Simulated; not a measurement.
# Monolayer T-GeI2, strain -4 %: surface electronic structure, part 3 of 3

Wanted: the bands by layer, the work function or ionisation potential, and valence spectra of monolayer T-GeI2, strain -4 %. Spin–orbit coupling is left out of the bands unless a step names it.

DFT, PBEsol, plane-wave PAW, scalar-relativistic; PAW set soft_1.

So far, gap on the k-mesh (eV): step 2 (relaxing the atoms) 2.36.

## 3. Layer-resolved bands, DOS and potential (continued)

The intensity has structure finer than the step of the table below, so its rows give means over 2 eV, whole bins alone (the curve runs from -26.3 to 1.39 eV). Peaks (eV: height): Ge K-beta valence -12.6: 22.5, -3.5: 99.9; Ge K-beta valence, E along x -12.6: 20.8, -3.4: 99.9; Ge K-beta valence, E along y -12.6: 20.8, -3.4: 99.9; Ge K-beta valence, E along z -12.5: 26.1, -3.5: 100; Ge L3-N1 -7.8: 99.9, -0.7: 29.5.

Shapes are the site's partial DOS without matrix elements, which overweights lines from ligand s bands. Intensity against emission energy less the core level's binding energy, zero at the valence-band maximum; means over each step; values in % of the unpolarised maximum:

| emission energy less the core level's binding energy (eV) | Ge K-beta valence | Ge K-beta valence, E along x | Ge K-beta valence, E along y | Ge K-beta valence, E along z | Ge L3-N1 |
| --- | --- | --- | --- | --- | --- |
| -24 | 0.617 | 0.606 | 0.606 | 0.640 | 0.184 |
| -22 | 0.802 | 0.781 | 0.781 | 0.843 | 0.245 |
| -20 | 1.13 | 1.09 | 1.09 | 1.19 | 0.348 |
| -18 | 1.78 | 1.72 | 1.72 | 1.90 | 0.550 |
| -16 | 3.59 | 3.47 | 3.47 | 3.82 | 1.14 |
| -14 | 11.8 | 11.4 | 11.4 | 12.8 | 5.95 |
| -12 | 18.0 | 16.6 | 16.6 | 20.8 | 6.56 |
| -10 | 7.91 | 7.49 | 7.49 | 8.76 | 8.88 |
| -8 | 9.67 | 9.30 | 9.30 | 10.4 | 66.2 |
| -6 | 29.5 | 27.8 | 27.8 | 33.1 | 14.7 |
| -4 | 87.6 | 85.8 | 85.8 | 91.2 | 5.07 |
| -2 | 63.9 | 67.2 | 67.2 | 57.2 | 12.4 |
| 0 | 18.9 | 21.0 | 21.0 | 14.6 | 17.9 |

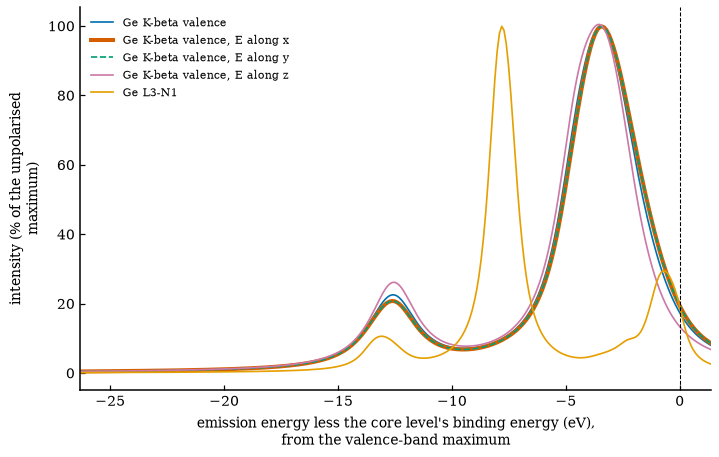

Intensity against emission energy less the core level's binding energy.

Sums over each group's atoms; left-over states aren't shared out by site. Site centres, by row:

| group | element | shell | occupied states | centre of occupied part (eV) | centre up to the window's top (eV) |
| --- | --- | --- | --- | --- | --- |
| layer 1 | I | 5s | 1.913 | -12.06 | -11.46 |
| layer 1 | I | 5p | 5.039 | -2.581 | -1.726 |
| layer 2 | Ge | 4s | 1.98 | -6.571 | -6.55 |
| layer 2 | Ge | 4p | 1.998 | -4.691 | 0.319 |
| layer 2 | Ge | 3d | 10 | -24.42 | -24.42 |
| layer 3 | I | 5s | 1.913 | -12.06 | -11.46 |
| layer 3 | I | 5p | 5.039 | -2.581 | -1.726 |

The spectra weight each projected shell by its atomic cross section (Dirac–Hartree–Slater) and angular factor, for unpolarised light with the analyser at 60° from the beam. Broadening, on top of any smearing of the DOS itself: a Gaussian of 0.3 eV and a Lorentzian of 0.05 eV plus 0.03 times the binding energy (full widths), Fermi edge at 77 K. Each atom is damped by exp[−depth/(λ cos θ)], θ = 45° from the normal, λ from the universal curve. Curves are cut 10 eV under the photon energy, above any shell that the free atom's threshold puts out of reach, or at the lower edge of the window: 11.2 eV at 21.2 eV, 26.3 eV at 40.8 eV, 26.3 eV at 250 eV, 26.3 eV at 1486.7 eV and 26.3 eV at 9251.7 eV. Dipole terms alone, which is rough above 3 keV; no background, satellites or final-state effects.

Share of each shell in the spectrum's area (%), by photon energy:

| shell | 21.2 eV | 40.8 eV | 250 eV | 1486.7 eV | 9251.7 eV |
| --- | --- | --- | --- | --- | --- |
| I 5s | 0.0 | 5.2 | 2.2 | 11.8 | 39.2 |
| I 5p | 94.0 | 51.9 | 3.4 | 24.2 | 42.8 |
| Ge 4s | 0.0 | 3.6 | 1.0 | 4.7 | 11.2 |
| Ge 4p | 6.0 | 2.8 | 0.5 | 2.3 | 1.5 |
| Ge 3d | 0.0 | 36.4 | 92.9 | 57.0 | 5.3 |

Cross sections used, in Mb an electron:

| shell | 21.2 eV | 40.8 eV | 250 eV | 1486.7 eV | 9251.7 eV |
| --- | --- | --- | --- | --- | --- |
| I 5s | - | 0.050 | 0.016 | 9.6e-4 | 2.8e-5 |
| I 5p | 1.9 | 0.19 | 0.0097 | 7.5e-4 | 1.2e-5 |
| Ge 4s | 0.0022 | 0.078 | 0.014 | 7.4e-4 | 1.6e-5 |
| Ge 4p | 0.73 | 0.064 | 0.0078 | 3.6e-4 | 2.3e-6 |
| Ge 3d | - | 0.17 | 0.29 | 0.0019 | 1.7e-6 |

Regions along c: top from 10.6 to 15.0 Å, middle from 8.6 to 9.8 Å.

States with weight above 0.08 nearest the zero at K of the zone, within the window kept, -4.9 to 3.8 eV (levels that the program groups as degenerate share a row):

| E (eV) | weight, total | weight, top | weight, middle |
| --- | --- | --- | --- |
| -4.15 | 2.00 | 0.49 | 0.46 |
| -4.03 | 1.00 | 0.31 | 0.05 |
| -2.21 | 2.00 | 0.66 | 0.19 |
| -0.92 | 1.00 | 0.37 | 0.15 |
| 2.96 | 2.00 | 0.42 | 0.77 |
| 3.75 | 1.00 | 0.24 | 0.14 |

States with weight above 0.08 nearest the zero at Γ of the zone, within the window kept, -4.9 to 3.8 eV (levels that the program groups as degenerate share a row):

| E (eV) | weight, total | weight, top | weight, middle |
| --- | --- | --- | --- |
| -2.67 | 1.00 | 0.29 | 0.09 |
| -1.16 | 2.00 | 0.61 | 0.25 |
| -0.91 | 2.00 | 0.71 | 0.10 |
| -0.54 | 1.00 | 0.22 | 0.20 |
| 2.29 | 1.00 | 0.17 | 0.16 |
| 2.67 | 2.00 | 0.26 | 0.96 |

States with weight above 0.08 nearest the zero at M of the zone, within the window kept, -4.9 to 3.8 eV (levels that the program groups as degenerate share a row):

| E (eV) | weight, total | weight, top | weight, middle |
| --- | --- | --- | --- |
| -4.89 | 1.00 | 0.27 | 0.15 |
| -3.39 | 1.00 | 0.26 | 0.21 |
| -2.62 | 1.00 | 0.25 | 0.19 |
| -2.33 | 1.00 | 0.35 | 0.10 |
| -1.43 | 1.00 | 0.38 | 0.02 |
| -1.40 | 1.00 | 0.27 | 0.18 |
| 2.59 | 1.00 | 0.22 | 0.13 |
| 2.92 | 1.00 | 0.24 | 0.31 |
| 3.27 | 1.00 | 0.20 | 0.47 |

The largest force component on a free atom is 0.055 eV/Å, a little over the usual target of 0.03 eV/Å.

## 4. Results

| Item | Value |
| --- | --- |
| ionisation potential | 5.25 eV |
| electron affinity (Kohn–Sham) | 2.96 eV |

The valence top of monolayer T-GeI2, strain -4 % lies 5.25 eV below the vacuum and the lowest empty level 2.96 eV. The gap on the path is indirect, from a point between K and Γ to Γ. At 21.2 eV the valence spectrum has its highest listed peaks within 10.8 eV at 1.3 eV (I 5p), 2.2 eV (I 5p), 3.4 eV (I 5p) and 4.4 eV (I 5p). At 1486.7 eV the valence spectrum has its highest listed peaks within 13 eV at 1.3 eV (I 5p), 2.2 eV (I 5p), 3.4 eV (I 5p), 7.8 eV (Ge 4s) and 12.4 eV (I 5s), and the deeper Ge 3d line at 24.4 eV is higher still (without the spin–orbit splitting that a measurement shows). The shell named is the one with most of the intensity, cross sections included, not always the one with most states there. In the main run, from 1486.7 eV towards hard X-rays the I 5s share grows by 27 points, as its cross section falls more slowly with photon energy than those of the shells it gains on. The strain counts from the parent's lattice, not from this functional's own. Semilocal functionals put filled localised shells such as Ge 3d too near the top of the filled states. Spin–orbit coupling is left out, which matters for the heavy atoms here. The affinity uses the Kohn–Sham gap, which is too small, so the true affinity is lower and the true ionisation potential usually higher.

Run times and hardware (GeI2, 3 atoms, cutoff 420 eV), all on 4 threads of Arm Neoverse V1, shared host:

| run | level | k-mesh | wall time |
| --- | --- | --- | --- |
| relaxation of atoms | PBEsol+D3(BJ) | 6×6×1 | 3.9 s |
| SCF, states at listed k-points and DOS | PBEsol | 12×12×1 | 6.3 s |

[Hosts, paths, dates, database ids (printed as entryN), source tags and the programs' standing remarks are cut or masked in the printed files.]

[Maps of the electrostatic potential energy from the program leave out the sawtooth potential of an applied field or a dipole correction, so their vacuum need not be flat; work functions include it.]
